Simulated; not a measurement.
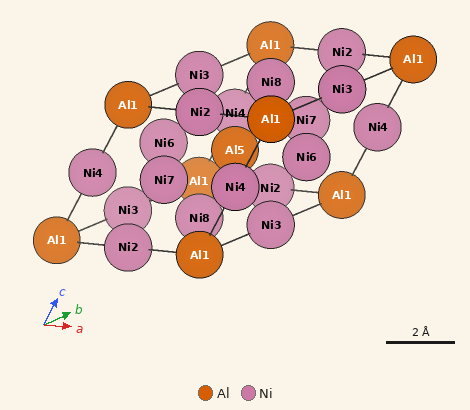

Fig. 1: The structure (spheres-only view of the cell of the calculation, seen at an oblique angle; atoms are numbered from 1 in the order of the input).

## Single-point calculation, with input and output: AlNi$_{3}$ (part 1 of 2)

AlNi$_{3}$ (Pm-3m, 8 atoms in the cell), computed with DFT r2SCAN, scalar-relativistic, plane waves, PAW, spin-polarised.

The structure derives from a Materials Project entry. Figures and captions count atoms from 1; the log counts them from 0 in places.

Output
```
Engine: dft, x86_64-unknown-linux-gnu
Pseudopotentials: kind: paw
Pseudopotential: Al, paw, valence charge 3, recommended cutoff 500 eV (meta_gga), Al.paw
Pseudopotential: Ni, paw, valence charge 18, recommended cutoff 500 eV (meta_gga), Ni.paw
Functional definition: r2SCAN
  parameter k0 = 0.174
  parameter k1 = 0.065
  parameter a1 = 4.9479
  exchange = r2scan_x(k0 = k0, k1 = k1, a1 = a1)
  correlation = r2scan_c
Crystal: 8 atoms, lattice volume = 87.688 Å³
Basis set: ecut = 500 eV, 2229 PW (Γ), exchange–correlation on 160×160×160 points (64 copies of the dense FFT grid, shifted against one another)
Bands: 72, of which v1, the nominal top of the filled ones, is band 57 counted from 1 (56 counted from 0)
Symmetry: 96 space group operations
Space group: Pm-3m (ITA 221), of the structure as read, at distance tolerance 4.4e-5 Å
Magnetic group: BNS 221.92 (UNI 1594), of the structure as read, at distance tolerance 4.4e-5 Å
k-points: 29 of 512
Non-local potential: Al, projectors of the file, l = 0: 2, l = 1: 2, l = 2: 1
Non-local potential: Ni, projectors of the file, l = 0: 3, l = 1: 2, l = 2: 3, l = 3: 1
PAW form: soft (Blöchl's): semilocal exchange-correlation on the pseudo side does not see the compensation charge
PAW frozen core: Al, regenerated for the run's functional (the file was generated under x = pbe(κ = 0.804, μ = 0.2195149727645171), c = pbe(β = 0.06672455060314922))
PAW frozen core: Ni, regenerated for the run's functional (the file was generated under x = pbe(κ = 0.804, μ = 0.2195149727645171), c = pbe(β = 0.06672455060314922))
PAW one-centre angular grid: Al, 302 points (default); XC on 160 Gauss nodes
PAW one-centre angular grid: Ni, 590 points (default); XC on 160 Gauss nodes
Initial density: superposition of atomic densities (chi_scale 0.1, normalization cell)
Starting moments: Σ|m| = 4.8 μB on 6 of 8 sites
Initial wavefunctions: pseudopotential atomic-orbital guess
Functional: x = r2scan, c = r2scan; τ floored in thin density (d = 2e-4 eV/Å³)
SCF iter   1: F=-36152.857817 eV  HF=-36155.780556 eV  |F-HF|=2.92e0  |Δ(HF+E_count)|=         —  Δρ=8.48e-2 (↑2.02e-2 ↓8.48e-2)  dr2=5.50e0  dr2_τ=8.37e-2  dr2_m=1.53e0  M=1.888 μB ∫|m|=2.436 μB  β_m=0.30  ethr=3.10e-3  ⟨swp⟩=5.2  Hψ=15795  notcnv=0  defer=16
preconditioner: auto → Kerker (q_TF=auto, 2.850 Å⁻¹)  [metal: Δε(μ)=0.011 eV  Ē_g=9.176 eV  σ=0.050 eV  W_gap=0.12  n_scr=26 (ndim 8)  ℏωp=32.2 eV  f_vac=0.000  D(μ)=7.05/eV (n_scr^D=64)]
spin=Collinear: Kerker preconditioning applied to the charge; magnetization (m = ρ↑ − ρ↓) channel mixes plain (no charge-response kernel on spin).
SCF iter   2: F=-36155.552322 eV  HF=-36155.977996 eV  |F-HF|=4.26e-1  |Δ(HF+E_count)|=   1.97e-1  Δρ=4.15e-2 (↑2.37e-2 ↓4.15e-2)  dr2=1.22e0  dr2_τ=8.75e-3  dr2_m=6.92e-1  M=1.950 μB ∫|m|=2.513 μB  β_m=0.30  ethr=3.10e-3  ⟨swp⟩=3.7  Hψ=7559  notcnv=0  defer=496  κ⁻¹=1.0e0(r=1)
SCF iter   3: F=-36155.698587 eV  HF=-36156.032861 eV  |F-HF|=3.34e-1  |Δ(HF+E_count)|=   5.49e-2  Δρ=3.03e-2 (↑1.78e-2 ↓3.03e-2)  dr2=7.21e-1  dr2_τ=2.83e-3  dr2_m=3.79e-1  M=1.875 μB ∫|m|=2.508 μB  β_m=0.30  ethr=1.07e-3  ⟨swp⟩=2.0  Hψ=4266  notcnv=0  defer=496  κ⁻¹=1.5e-2(r=2)
SCF iter   4: F=-36155.872778 eV  HF=-36155.744128 eV  |F-HF|=1.29e-1  |Δ(HF+E_count)|=   2.89e-1  Δρ=2.45e-2 (↑2.45e-2 ↓5.80e-3)  dr2=2.45e-1  dr2_τ=2.68e-3  dr2_m=1.40e-1  M=1.969 μB ∫|m|=2.634 μB  β_m=0.30  ethr=6.32e-4  ⟨swp⟩=2.8  Hψ=6333  notcnv=0  defer=496  κ⁻¹=7.9e-5(r=3)
SCF iter   5: F=-36155.939436 eV  HF=-36155.901135 eV  |F-HF|=3.83e-2  |Δ(HF+E_count)|=   1.57e-1  Δρ=1.45e-2 (↑1.45e-2 ↓6.17e-3)  dr2=4.76e-2  dr2_τ=1.09e-3  dr2_m=8.02e-2  M=1.918 μB ∫|m|=2.626 μB  β_m=0.30  ethr=2.15e-4  ⟨swp⟩=3.5  Hψ=8389  notcnv=0  defer=494  κ⁻¹=5.4e-5(r=4)
SCF iter   6: F=-36155.936384 eV  HF=-36155.932706 eV  |F-HF|=3.68e-3  |Δ(HF+E_count)|=   3.16e-2  Δρ=1.05e-2 (↑1.05e-2 ↓4.82e-3)  dr2=3.17e-2  dr2_τ=3.73e-4  dr2_m=4.37e-2  M=1.889 μB ∫|m|=2.635 μB  β_m=0.30  ethr=4.17e-5  ⟨swp⟩=2.3  Hψ=6136  notcnv=0  defer=494  κ⁻¹=2.2e-5(r=5)
SCF iter   7: F=-36155.942139 eV  HF=-36155.940013 eV  |F-HF|=2.13e-3  |Δ(HF+E_count)|=   7.31e-3  Δρ=9.15e-3 (↑4.04e-3 ↓9.15e-3)  dr2=2.22e-2  dr2_τ=2.27e-4  dr2_m=3.19e-2  M=1.824 μB ∫|m|=2.597 μB  β_m=0.30  ethr=2.78e-5  ⟨swp⟩=2.0  Hψ=6172  notcnv=0  defer=494  κ⁻¹=9.5e-7(r=6)
SCF iter   8: F=-36155.950752 eV  HF=-36155.945603 eV  |F-HF|=5.15e-3  |Δ(HF+E_count)|=   5.59e-3  Δρ=6.41e-3 (↑3.25e-3 ↓6.41e-3)  dr2=8.30e-3  dr2_τ=1.39e-4  dr2_m=1.76e-2  M=1.803 μB ∫|m|=2.602 μB  β_m=1.20  ethr=1.95e-5  ⟨swp⟩=1.0  Hψ=3918  notcnv=0  defer=494
Mixer restart at iter 8: flushing history
spin-set hold released at iteration 8 (site moments contracting): the magnetisation degrees of freedom join the quasi-Newton model from the next iteration; the mixer history was flushed
SCF iter   9: F=-36155.955303 eV  HF=-36155.941863 eV  |F-HF|=1.34e-2  |Δ(HF+E_count)|=   3.74e-3  Δρ=2.23e-3 (↑2.23e-3 ↓7.23e-4)  dr2=1.56e-3  dr2_τ=2.29e-5  dr2_m=1.67e-3  M=1.769 μB ∫|m|=2.679 μB  β_m=1.20  ethr=7.28e-6  ⟨swp⟩=2.1  Hψ=7061  notcnv=0  defer=494  κ⁻¹=1.0e0(r=1)
SCF iter  10: F=-36155.956057 eV  HF=-36155.951378 eV  |F-HF|=4.68e-3  |Δ(HF+E_count)|=   9.51e-3  Δρ=7.58e-4 (↑7.26e-4 ↓7.58e-4)  dr2=1.19e-3  dr2_τ=5.48e-6  dr2_m=2.31e-5  M=1.760 μB ∫|m|=2.691 μB  β_m=1.20  ethr=1.37e-6  ⟨swp⟩=2.0  Hψ=6379  notcnv=0  defer=494  κ⁻¹=1.4e-2(r=2)
SCF iter  11: F=-36155.957026 eV  HF=-36155.955917 eV  |F-HF|=1.11e-3  |Δ(HF+E_count)|=   4.54e-3  Δρ=5.06e-4 (↑2.05e-4 ↓5.06e-4)  dr2=1.32e-4  dr2_τ=1.28e-6  dr2_m=6.08e-5  M=1.749 μB ∫|m|=2.699 μB  β_m=1.20  ethr=1.04e-6  ⟨swp⟩=2.0  Hψ=7173  notcnv=0  defer=494  κ⁻¹=2.3e-3(r=3)
SCF iter  12: F=-36155.957232 eV  HF=-36155.956896 eV  |F-HF|=3.36e-4  |Δ(HF+E_count)|=   9.79e-4  Δρ=1.73e-4 (↑1.55e-4 ↓1.73e-4)  dr2=1.52e-5  dr2_τ=2.70e-7  dr2_m=2.44e-6  M=1.749 μB ∫|m|=2.694 μB  β_m=1.20  ethr=1.16e-7  ⟨swp⟩=2.0  Hψ=7234  notcnv=0  defer=494  κ⁻¹=3.7e-4(r=4)
SCF iter  13: F=-36155.957263 eV  HF=-36155.957087 eV  |F-HF|=1.76e-4  |Δ(HF+E_count)|=   1.91e-4  Δρ=1.57e-4 (↑9.52e-5 ↓1.57e-4)  dr2=1.17e-5  dr2_τ=1.25e-7  dr2_m=1.08e-6  M=1.750 μB ∫|m|=2.694 μB  β_m=1.20  ethr=1.33e-8  ⟨swp⟩=2.0  Hψ=7007  notcnv=0  defer=494  κ⁻¹=2.9e-5(r=5)
SCF iter  14: F=-36155.957284 eV  HF=-36155.957201 eV  |F-HF|=8.26e-5  |Δ(HF+E_count)|=   1.14e-4  Δρ=7.58e-5 (↑4.48e-5 ↓7.58e-5)  dr2=2.79e-6  dr2_τ=3.08e-8  dr2_m=2.95e-7  M=1.751 μB ∫|m|=2.698 μB  β_m=1.20  ethr=1.03e-8  ⟨swp⟩=2.1  Hψ=6921  notcnv=0  defer=494  κ⁻¹=1.2e-5(r=6)
SCF iter  15: F=-36155.957297 eV  HF=-36155.957281 eV  |F-HF|=1.61e-5  |Δ(HF+E_count)|=   8.00e-5  Δρ=3.56e-5 (↑2.96e-5 ↓3.56e-5)  dr2=9.64e-7  dr2_τ=6.23e-9  dr2_m=7.26e-8  M=1.751 μB ∫|m|=2.700 μB  β_m=1.20  ethr=2.45e-9  ⟨swp⟩=3.0  Hψ=8122  notcnv=0  defer=494  κ⁻¹=3.8e-6(r=7)
SCF iter  16: F=-36155.957301 eV  HF=-36155.957299 eV  |F-HF|=1.86e-6  |Δ(HF+E_count)|=   1.78e-5  Δρ=2.04e-5 (↑2.04e-5 ↓9.13e-6)  dr2=2.33e-7  dr2_τ=9.87e-10  dr2_m=5.12e-8  M=1.751 μB ∫|m|=2.702 μB  β_m=1.20  ethr=8.45e-10  ⟨swp⟩=3.0  Hψ=9136  notcnv=0  defer=494  κ⁻¹=9.4e-7(r=8)
SCF iter  17: F=-36155.957301 eV  HF=-36155.957297 eV  |F-HF|=3.23e-6  |Δ(HF+E_count)|=   1.46e-6  Δρ=1.22e-5 (↑4.80e-6 ↓1.22e-5)  dr2=7.75e-8  dr2_τ=3.33e-10  dr2_m=4.82e-8  M=1.751 μB ∫|m|=2.702 μB  β_m=1.20  ethr=8.77e-11  ⟨swp⟩=11.5  Hψ=24532  notcnv=0  κ⁻¹=7.6e-6(r=8)
SCF iter  18: F=-36155.957301 eV  HF=-36155.957300 eV  |F-HF|=8.14e-7  |Δ(HF+E_count)|=   2.79e-6  Δρ=5.33e-6 (↑5.33e-6 ↓3.37e-6)  dr2=1.99e-8  dr2_τ=1.41e-10  dr2_m=1.10e-8  M=1.752 μB ∫|m|=2.703 μB  β_m=1.20  ethr=6.80e-11  ⟨swp⟩=5.9  Hψ=17799  notcnv=0  κ⁻¹=3.1e-6(r=8)
SCF iter  19: F=-36155.957301 eV  HF=-36155.957301 eV  |F-HF|=4.65e-8  |Δ(HF+E_count)|=   8.71e-7  Δρ=5.30e-6 (↑1.53e-6 ↓5.30e-6)  dr2=2.31e-8  dr2_τ=2.60e-11  dr2_m=3.33e-9  M=1.752 μB ∫|m|=2.704 μB  ethr=1.75e-11  ⟨swp⟩=6.0  Hψ=18102  notcnv=0
SCF 1 converged in 19 iterations: F = -36155.957301 eV  dr2 = 2.31e-8
  greatest PAW one-centre occupation: 1.001 electrons in one spin orbital (limit 2), on the Ni atom at site 7 (counted from 0), in its partial waves of l = 1
```

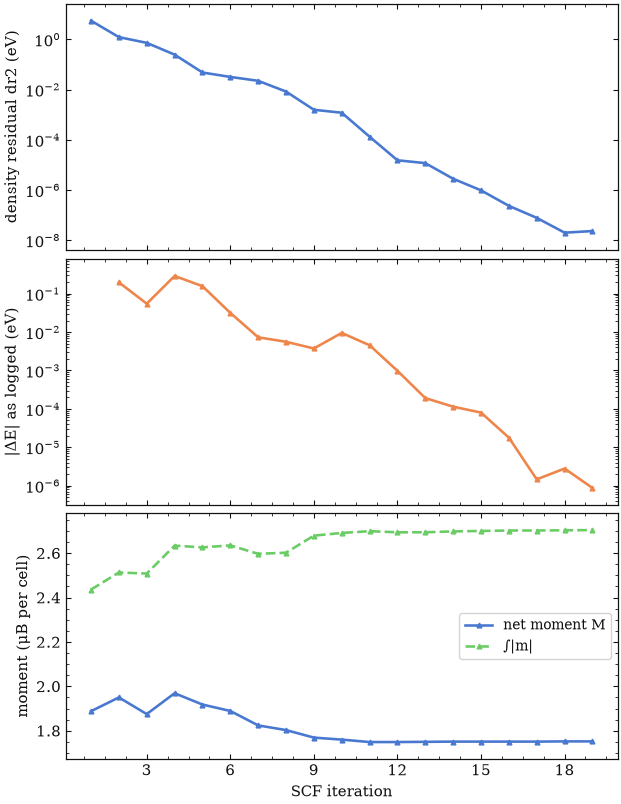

Fig. 2: Convergence of the self-consistent field: density residual dr2, size of the energy change and magnetic moment against the SCF iteration. The residual falls almost steadily, with no more than small rises. The net moment goes from 1.9 to 1.8 μB per cell.

```
this state was not tested for a lower state beside it, because the mixer in use, unlike msr1, does not test its closes by its own steps (another_mixer; see scf.mixing.algorithm and scf.lower_state_search)
SCF converged after 19 iterations
Magnetization: 1.7521 μB (57.8760 up, 56.1240 down)
Absolute magnetization: 2.7028 μB (∫|ρ↑−ρ↓|, with the PAW one-centre terms)
Spin contamination: 0.0902 ħ² per cell (⟨S²⟩ above its minimum at these occupations)
Per-site moments (μB) at R_I (Å): [(-0.03498744421466335, 1.0285178242460633), (0.35657058754903126, 1.0285178242460633), (0.356570587549031, 1.0285178242460633), (0.3565705875490315, 1.0285178242460633), (-0.03498744421466335, 1.0285178242460633), (0.35657058754903126, 1.0285178242460633), (0.356570587549031, 1.0285178242460633), (0.3565705875490315, 1.0285178242460633)]
Free energy (F): -36155.957301 eV
Harris-Foulkes:  -36155.957301 eV  (|F-HF|=4.65e-8)
Internal energy: -36155.951023 eV  (E = F + TS)
E sigma→0 (E₀):  -36155.954162 eV
Entropy (-TS):   -0.006278 eV (-0.785 meV/atom)
Fermi energy:    16.320538 eV
--- Per-component energies (eV) ---
  E_band       = -1965.126852
  E_kinetic    = 1755.004712
  E_local      = -23796.781742  (includes V_loc(G=0)·N_el)
  E_nonlocal   = 3860.774023
  E_hartree    = 10155.624677
  E_xc         = -552.043512
  E_vxc        = -774.515109  (∫ρ·V_xc dr)
  E_paw        = -10815.057666  (= ΣΔE_a)
  E_vpaw       = -3377.177640  (= ΣTr[D̂ρ^β])
  E_aug_tail   = 0.001369  (compensation charges beyond the density's cutoff)
  E_vtau       = 56.287765  (kinetic-family band-sum trace: ∫τ·v_τ [+ j·A + Jᵃ·Aᵃ] dr)
  E_ewald      = -16761.552257
  E_core_change = -1.920628  (= ΣΔE_core)
  E_smearing   = -0.006278  (= −TS)
  E_closure    = 0.000000  (closes the sum)
  Σ components = -36155.957301   (vs F -36155.957301, Δ=0.00e0)
```

The r2SCAN single point behind this (8 atoms in its input) took 1.8 min of wall time on 2 threads of AMD EPYC (Zen 3), with a peak memory of 0.9 GiB. Launch command: `dft run input.yaml --threads 2 --pin off --max-ram 5120MiB --backend cpu --events-out ev --progress --plain --runs-dir out`. The host was shared, and the program was a development build.
